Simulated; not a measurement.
# Al2H (doublet): B3LYP, BHLYP, wB97M-V, B2PLYP over a scan of the angle Al2–Al1–H3, cc-pVDZ

Aim: run Al2H (doublet) with these functionals over a scan of the angle Al2–Al1–H3, and hold them against the top wave-function level at the same points.

The runs use an electronic-structure code, Gaussian basis; cc-pVDZ, all electrons in the functionals, frozen cores in the correlation of double hybrids and RPA.

The runs, in order: B3LYP, BHLYP, wB97M-V, B2PLYP, at 69.8°; 85.5°; 107.6°; 125.4°; 143.7°; 156.5°; 180.0°.

12 further runs of the same task are left out: 4 for a known fault of the program, 5 that didn't finish, 3 set aside as unsound or not needed.

## 1. The geometry

The geometry derives from a PBE0/def2-TZVP stationary point (not a proven minimum). One angle is set to the value named; bond lengths are kept.

3 atoms, charge 0, spin multiplicity 2.

Atoms are counted from 1 here; the program's logs count them from 0.

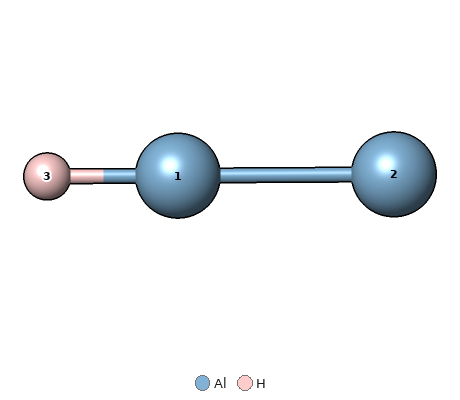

The geometry (aluminium light blue, hydrogen pink); atoms are numbered from 1 in the order of the file.

No dispersion term is added; wB97M-V holds VV10 nonlocal correlation. B3LYP takes the VWN-RPA correlation.

The geometry shown and the zero of energy belong to the point 180.0°. The yardstick, UCCSDT(Q), and other wave-function levels (R restricted, U unrestricted, valence and pair active spaces) come from earlier runs.

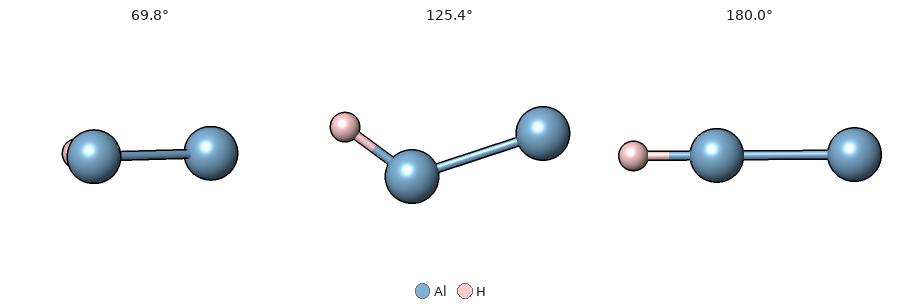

Three points of the scan; sticks are drawn by distance.

## 2. B3LYP, 69.8°

Contents of in.yaml:

```yaml
crystal:
  periodic: [false, false, false]
  atoms:
    - {symbol: Al, position_ang: [-1.101970, 0.000000, 0.734771]}
    - {symbol: Al, position_ang: [1.093526, 0.000000, -0.796828]}
    - {symbol: H, position_ang: [0.226045, 0.000000, 1.661207]}
basis:
  gaussian: {orbitals: cc-pVDZ}
magnetization: {spin_polarized: true, initial_magnetization: 1}
hamiltonian: {xc: {name: B3LYP}}
```

The run is started by

```console
dft run in.yaml --threads 1 --pin off --events-out ev --progress --plain --max-ram 2393MiB
```

The log of the run, cut to the lines that bear on the results:

```text
Functional definition: B3LYP
  name "B3LYP"
  cite "Stephens, Devlin, Chabalowski & Frisch, J. Phys. Chem. 98, 11623 (1994) doi:10.1021/j100096a001"
  cite "Becke, Phys. Rev. A 38, 3098 (1988) doi:10.1103/PhysRevA.38.3098"
  cite "Lee, Yang & Parr, Phys. Rev. B 37, 785 (1988) doi:10.1103/PhysRevB.37.785"
  cite "Vosko, Wilk & Nusair, Can. J. Phys. 58, 1200 (1980) doi:10.1139/p80-159"
[...]
406 factors; integrals over basis functions are off by at most 1.1e-3 eV
[...]
mean field -13208.70802313 eV, -485.4110666661 hartree, gradient 6.3e-6 eV, S^2 0.761203; 6 other end points of the search recorded, 0 dependent functions left out
reference -13208.70821855 eV, -485.4110738477 hartree; 14, 13 occupied and 27, 28 virtual orbitals, 406 factors
Total energy: -13208.70821855 eV, -485.4110738477 hartree
```

Run time: 4.4 s. Hardware: 1 thread of Arm Neoverse V1, shared host.

From the report: ⟨S²⟩ of the determinant 0.761 (pure doublet: 0.75).

## 3. B3LYP, 85.5°

Contents of in.yaml:

```yaml
crystal:
  periodic: [false, false, false]
  atoms:
    - {symbol: Al, position_ang: [-0.986648, 0.000000, 0.871741]}
    - {symbol: Al, position_ang: [0.979088, 0.000000, -0.945366]}
    - {symbol: H, position_ang: [0.202389, 0.000000, 1.970876]}
basis:
  gaussian: {orbitals: cc-pVDZ}
magnetization: {spin_polarized: true, initial_magnetization: 1}
hamiltonian: {xc: {name: B3LYP}}
```

Same command.

The log of the run, cut to the lines that bear on the results:

```text
Functional definition: B3LYP
  name "B3LYP"
  cite "Stephens, Devlin, Chabalowski & Frisch, J. Phys. Chem. 98, 11623 (1994) doi:10.1021/j100096a001"
  cite "Becke, Phys. Rev. A 38, 3098 (1988) doi:10.1103/PhysRevA.38.3098"
  cite "Lee, Yang & Parr, Phys. Rev. B 37, 785 (1988) doi:10.1103/PhysRevB.37.785"
  cite "Vosko, Wilk & Nusair, Can. J. Phys. 58, 1200 (1980) doi:10.1139/p80-159"
[...]
406 factors; integrals over basis functions are off by at most 1.2e-3 eV
[...]
mean field -13208.66746399 eV, -485.4095761451 hartree, gradient 3.7e-6 eV, S^2 0.767150; 8 other end points of the search recorded, 0 dependent functions left out
reference -13208.66766194 eV, -485.4095834198 hartree; 14, 13 occupied and 27, 28 virtual orbitals, 406 factors
Total energy: -13208.66766194 eV, -485.4095834198 hartree
```

Wall time 5.5 s (1 thread of Arm Neoverse V1, shared host).

From the report: ⟨S²⟩ of the determinant 0.767 (pure doublet: 0.75).

## 4. B3LYP, 107.6°

Contents of in.yaml:

```yaml
crystal:
  periodic: [false, false, false]
  atoms:
    - {symbol: Al, position_ang: [-0.793548, 0.000000, 1.036328]}
    - {symbol: Al, position_ang: [0.787467, 0.000000, -1.123854]}
    - {symbol: H, position_ang: [0.162779, 0.000000, 2.342983]}
basis:
  gaussian: {orbitals: cc-pVDZ}
magnetization: {spin_polarized: true, initial_magnetization: 1}
hamiltonian: {xc: {name: B3LYP}}
```

Same command.

The log of the run, cut to the lines that bear on the results:

```text
Functional definition: B3LYP
  name "B3LYP"
  cite "Stephens, Devlin, Chabalowski & Frisch, J. Phys. Chem. 98, 11623 (1994) doi:10.1021/j100096a001"
  cite "Becke, Phys. Rev. A 38, 3098 (1988) doi:10.1103/PhysRevA.38.3098"
  cite "Lee, Yang & Parr, Phys. Rev. B 37, 785 (1988) doi:10.1103/PhysRevB.37.785"
  cite "Vosko, Wilk & Nusair, Can. J. Phys. 58, 1200 (1980) doi:10.1139/p80-159"
[...]
406 factors; integrals over basis functions are off by at most 1.1e-3 eV
[...]
mean field -13208.72966479 eV, -485.4118619825 hartree, gradient 4.3e-6 eV, S^2 0.777522; 7 other end points of the search recorded, 0 dependent functions left out
reference -13208.72986513 eV, -485.4118693448 hartree; 14, 13 occupied and 27, 28 virtual orbitals, 406 factors
Total energy: -13208.72986513 eV, -485.4118693448 hartree
```

It took 4.8 s on 1 thread of Arm Neoverse V1, shared host.

From the report: ⟨S²⟩ of the determinant 0.778 (pure doublet: 0.75).

## 5. B3LYP, 125.4°

Contents of in.yaml:

```yaml
crystal:
  periodic: [false, false, false]
  atoms:
    - {symbol: Al, position_ang: [-0.616249, 0.000000, 1.141195]}
    - {symbol: Al, position_ang: [0.611527, 0.000000, -1.237578]}
    - {symbol: H, position_ang: [0.126410, 0.000000, 2.580071]}
basis:
  gaussian: {orbitals: cc-pVDZ}
magnetization: {spin_polarized: true, initial_magnetization: 1}
hamiltonian: {xc: {name: B3LYP}}
```

The command is unchanged.

The log of the run, cut to the lines that bear on the results:

```text
Functional definition: B3LYP
  name "B3LYP"
  cite "Stephens, Devlin, Chabalowski & Frisch, J. Phys. Chem. 98, 11623 (1994) doi:10.1021/j100096a001"
  cite "Becke, Phys. Rev. A 38, 3098 (1988) doi:10.1103/PhysRevA.38.3098"
  cite "Lee, Yang & Parr, Phys. Rev. B 37, 785 (1988) doi:10.1103/PhysRevB.37.785"
  cite "Vosko, Wilk & Nusair, Can. J. Phys. 58, 1200 (1980) doi:10.1139/p80-159"
[...]
406 factors; integrals over basis functions are off by at most 1.0e-3 eV
[...]
mean field -13208.78246421 eV, -485.4138023254 hartree, gradient 3.3e-6 eV, S^2 0.776234; 7 other end points of the search recorded, 0 dependent functions left out
reference -13208.78266589 eV, -485.4138097370 hartree; 14, 13 occupied and 27, 28 virtual orbitals, 406 factors
Total energy: -13208.78266589 eV, -485.4138097370 hartree
```

It took 5.5 s on 1 thread of Arm Neoverse V1, shared host.

From the report: ⟨S²⟩ of the determinant 0.776 (pure doublet: 0.75).

## 6. B3LYP, 143.7°

Contents of in.yaml:

```yaml
crystal:
  periodic: [false, false, false]
  atoms:
    - {symbol: Al, position_ang: [-0.446094, 0.000000, 0.335027]}
    - {symbol: Al, position_ang: [0.387788, 0.000000, -2.208718]}
    - {symbol: H, position_ang: [0.058306, 0.000000, 1.873691]}
basis:
  gaussian: {orbitals: cc-pVDZ}
magnetization: {spin_polarized: true, initial_magnetization: 1}
hamiltonian: {xc: {name: B3LYP}}
```

Same command.

The log of the run, cut to the lines that bear on the results:

```text
Functional definition: B3LYP
  name "B3LYP"
  cite "Stephens, Devlin, Chabalowski & Frisch, J. Phys. Chem. 98, 11623 (1994) doi:10.1021/j100096a001"
  cite "Becke, Phys. Rev. A 38, 3098 (1988) doi:10.1103/PhysRevA.38.3098"
  cite "Lee, Yang & Parr, Phys. Rev. B 37, 785 (1988) doi:10.1103/PhysRevB.37.785"
  cite "Vosko, Wilk & Nusair, Can. J. Phys. 58, 1200 (1980) doi:10.1139/p80-159"
[...]
406 factors; integrals over basis functions are off by at most 9.3e-4 eV
[...]
mean field -13208.80821654 eV, -485.4147487059 hartree, gradient 8.2e-6 eV, S^2 0.768072; 7 other end points of the search recorded, 0 dependent functions left out
reference -13208.80842179 eV, -485.4147562490 hartree; 14, 13 occupied and 27, 28 virtual orbitals, 406 factors
Total energy: -13208.80842179 eV, -485.4147562490 hartree
```

It took 4.9 s on 1 thread of Arm Neoverse V1, shared host.

From the report: ⟨S²⟩ of the determinant 0.768 (pure doublet: 0.75).

## 7. B3LYP, 156.5°

Contents of in.yaml:

```yaml
crystal:
  periodic: [false, false, false]
  atoms:
    - {symbol: Al, position_ang: [-0.291626, 0.000000, 0.345181]}
    - {symbol: Al, position_ang: [0.253510, 0.000000, -2.275663]}
    - {symbol: H, position_ang: [0.038116, 0.000000, 1.930481]}
basis:
  gaussian: {orbitals: cc-pVDZ}
magnetization: {spin_polarized: true, initial_magnetization: 1}
hamiltonian: {xc: {name: B3LYP}}
```

Launched as before.

The log of the run, cut to the lines that bear on the results:

```text
Functional definition: B3LYP
  name "B3LYP"
  cite "Stephens, Devlin, Chabalowski & Frisch, J. Phys. Chem. 98, 11623 (1994) doi:10.1021/j100096a001"
  cite "Becke, Phys. Rev. A 38, 3098 (1988) doi:10.1103/PhysRevA.38.3098"
  cite "Lee, Yang & Parr, Phys. Rev. B 37, 785 (1988) doi:10.1103/PhysRevB.37.785"
  cite "Vosko, Wilk & Nusair, Can. J. Phys. 58, 1200 (1980) doi:10.1139/p80-159"
[...]
406 factors; integrals over basis functions are off by at most 9.6e-4 eV
[...]
mean field -13208.81262530 eV, -485.4149107250 hartree, gradient 6.3e-6 eV, S^2 0.761186; 5 other end points of the search recorded, 0 dependent functions left out
reference -13208.81283008 eV, -485.4149182504 hartree; 14, 13 occupied and 27, 28 virtual orbitals, 406 factors
Total energy: -13208.81283008 eV, -485.4149182504 hartree
```

It took 5.5 s on 1 thread of Arm Neoverse V1, shared host.

From the report: ⟨S²⟩ of the determinant 0.761 (pure doublet: 0.75).

## 8. B3LYP, 180.0°

Contents of in.yaml:

```yaml
crystal:
  periodic: [false, false, false]
  atoms:
    - {symbol: Al, position_ang: [0.000000, 0.000000, 0.352569]}
    - {symbol: Al, position_ang: [0.000000, 0.000000, -2.324369]}
    - {symbol: H, position_ang: [0.000000, 0.000000, 1.971799]}
basis:
  gaussian: {orbitals: cc-pVDZ}
magnetization: {spin_polarized: true, initial_magnetization: 1}
hamiltonian: {xc: {name: B3LYP}}
```

The command is unchanged.

The log of the run, cut to the lines that bear on the results:

```text
Functional definition: B3LYP
  name "B3LYP"
  cite "Stephens, Devlin, Chabalowski & Frisch, J. Phys. Chem. 98, 11623 (1994) doi:10.1021/j100096a001"
  cite "Becke, Phys. Rev. A 38, 3098 (1988) doi:10.1103/PhysRevA.38.3098"
  cite "Lee, Yang & Parr, Phys. Rev. B 37, 785 (1988) doi:10.1103/PhysRevB.37.785"
  cite "Vosko, Wilk & Nusair, Can. J. Phys. 58, 1200 (1980) doi:10.1139/p80-159"
[...]
406 factors; integrals over basis functions are off by at most 1.0e-3 eV
[...]
mean field -13208.81181879 eV, -485.4148810862 hartree, gradient 2.8e-5 eV, S^2 0.754375; 2 other end points of the search recorded, 0 dependent functions left out
reference -13208.81202593 eV, -485.4148886986 hartree; 14, 13 occupied and 27, 28 virtual orbitals, 406 factors
Total energy: -13208.81202593 eV, -485.4148886986 hartree
```

Run time: 2.2 s. Hardware: 1 thread of Arm Neoverse V1, shared host.

From the report: ⟨S²⟩ of the determinant 0.754 (pure doublet: 0.75).

## 9. BHLYP, 69.8°

Contents of in.yaml:

```yaml
crystal:
  periodic: [false, false, false]
  atoms:
    - {symbol: Al, position_ang: [-1.101970, 0.000000, 0.734771]}
    - {symbol: Al, position_ang: [1.093526, 0.000000, -0.796828]}
    - {symbol: H, position_ang: [0.226045, 0.000000, 1.661207]}
basis:
  gaussian: {orbitals: cc-pVDZ}
magnetization: {spin_polarized: true, initial_magnetization: 1}
hamiltonian: {xc: {name: BHLYP}}
```

Same command.

The log of the run, cut to the lines that bear on the results:

```text
Functional definition: BHLYP
  name "BHLYP"
  cite "Becke, J. Chem. Phys. 98, 1372 (1993) doi:10.1063/1.464304"
  cite "Becke, Phys. Rev. A 38, 3098 (1988) doi:10.1103/PhysRevA.38.3098"
  cite "Lee, Yang & Parr, Phys. Rev. B 37, 785 (1988) doi:10.1103/PhysRevB.37.785"
[...]
406 factors; integrals over basis functions are off by at most 1.1e-3 eV
[...]
mean field -13207.61328607 eV, -485.3708358213 hartree, gradient 4.9e-6 eV, S^2 0.772313; 5 other end points of the search recorded, 0 dependent functions left out
reference -13207.61341789 eV, -485.3708406654 hartree; 14, 13 occupied and 27, 28 virtual orbitals, 406 factors
Total energy: -13207.61341789 eV, -485.3708406654 hartree
```

Run time: 3.5 s. Hardware: 1 thread of Arm Neoverse V1, shared host.

From the report: ⟨S²⟩ of the determinant 0.772 (pure doublet: 0.75).

## 10. BHLYP, 85.5°

Contents of in.yaml:

```yaml
crystal:
  periodic: [false, false, false]
  atoms:
    - {symbol: Al, position_ang: [-0.986648, 0.000000, 0.871741]}
    - {symbol: Al, position_ang: [0.979088, 0.000000, -0.945366]}
    - {symbol: H, position_ang: [0.202389, 0.000000, 1.970876]}
basis:
  gaussian: {orbitals: cc-pVDZ}
magnetization: {spin_polarized: true, initial_magnetization: 1}
hamiltonian: {xc: {name: BHLYP}}
```

Launched as before.

The log of the run, cut to the lines that bear on the results:

```text
Functional definition: BHLYP
  name "BHLYP"
  cite "Becke, J. Chem. Phys. 98, 1372 (1993) doi:10.1063/1.464304"
  cite "Becke, Phys. Rev. A 38, 3098 (1988) doi:10.1103/PhysRevA.38.3098"
  cite "Lee, Yang & Parr, Phys. Rev. B 37, 785 (1988) doi:10.1103/PhysRevB.37.785"
[...]
406 factors; integrals over basis functions are off by at most 1.2e-3 eV
[...]
mean field -13207.57953308 eV, -485.3695954218 hartree, gradient 5.5e-6 eV, S^2 0.784962; 5 other end points of the search recorded, 0 dependent functions left out
reference -13207.57966702 eV, -485.3696003440 hartree; 14, 13 occupied and 27, 28 virtual orbitals, 406 factors
Total energy: -13207.57966702 eV, -485.3696003440 hartree
```

Wall time 3.9 s (1 thread of Arm Neoverse V1, shared host).

From the report: ⟨S²⟩ of the determinant 0.785 (pure doublet: 0.75).

## 11. BHLYP, 107.6°

Contents of in.yaml:

```yaml
crystal:
  periodic: [false, false, false]
  atoms:
    - {symbol: Al, position_ang: [-0.793548, 0.000000, 1.036328]}
    - {symbol: Al, position_ang: [0.787467, 0.000000, -1.123854]}
    - {symbol: H, position_ang: [0.162779, 0.000000, 2.342983]}
basis:
  gaussian: {orbitals: cc-pVDZ}
magnetization: {spin_polarized: true, initial_magnetization: 1}
hamiltonian: {xc: {name: BHLYP}}
```

Launched as before.

The log of the run, cut to the lines that bear on the results:

```text
Functional definition: BHLYP
  name "BHLYP"
  cite "Becke, J. Chem. Phys. 98, 1372 (1993) doi:10.1063/1.464304"
  cite "Becke, Phys. Rev. A 38, 3098 (1988) doi:10.1103/PhysRevA.38.3098"
  cite "Lee, Yang & Parr, Phys. Rev. B 37, 785 (1988) doi:10.1103/PhysRevB.37.785"
[...]
406 factors; integrals over basis functions are off by at most 1.1e-3 eV
[...]
mean field -13207.64634360 eV, -485.3720506631 hartree, gradient 1.7e-6 eV, S^2 0.814356; 4 other end points of the search recorded, 0 dependent functions left out
reference -13207.64647877 eV, -485.3720556304 hartree; 14, 13 occupied and 27, 28 virtual orbitals, 406 factors
Total energy: -13207.64647877 eV, -485.3720556304 hartree
```

It took 2 s on 1 thread of Arm Neoverse V1, shared host.

From the report: ⟨S²⟩ of the determinant 0.814 (pure doublet: 0.75).

## 12. BHLYP, 125.4°

Contents of in.yaml:

```yaml
crystal:
  periodic: [false, false, false]
  atoms:
    - {symbol: Al, position_ang: [-0.616249, 0.000000, 1.141195]}
    - {symbol: Al, position_ang: [0.611527, 0.000000, -1.237578]}
    - {symbol: H, position_ang: [0.126410, 0.000000, 2.580071]}
basis:
  gaussian: {orbitals: cc-pVDZ}
magnetization: {spin_polarized: true, initial_magnetization: 1}
hamiltonian: {xc: {name: BHLYP}}
```

The command is unchanged.

The log of the run, cut to the lines that bear on the results:

```text
Functional definition: BHLYP
  name "BHLYP"
  cite "Becke, J. Chem. Phys. 98, 1372 (1993) doi:10.1063/1.464304"
  cite "Becke, Phys. Rev. A 38, 3098 (1988) doi:10.1103/PhysRevA.38.3098"
  cite "Lee, Yang & Parr, Phys. Rev. B 37, 785 (1988) doi:10.1103/PhysRevB.37.785"
[...]
406 factors; integrals over basis functions are off by at most 1.0e-3 eV
[...]
mean field -13207.69537923 eV, -485.3738526894 hartree, gradient 6.9e-6 eV, S^2 0.815754; 4 other end points of the search recorded, 0 dependent functions left out
reference -13207.69551508 eV, -485.3738576815 hartree; 14, 13 occupied and 27, 28 virtual orbitals, 406 factors
Total energy: -13207.69551508 eV, -485.3738576815 hartree
```

Wall time 2.5 s (1 thread of Arm Neoverse V1, shared host).

From the report: ⟨S²⟩ of the determinant 0.816 (pure doublet: 0.75).

(Continued in part 2 of 3.)
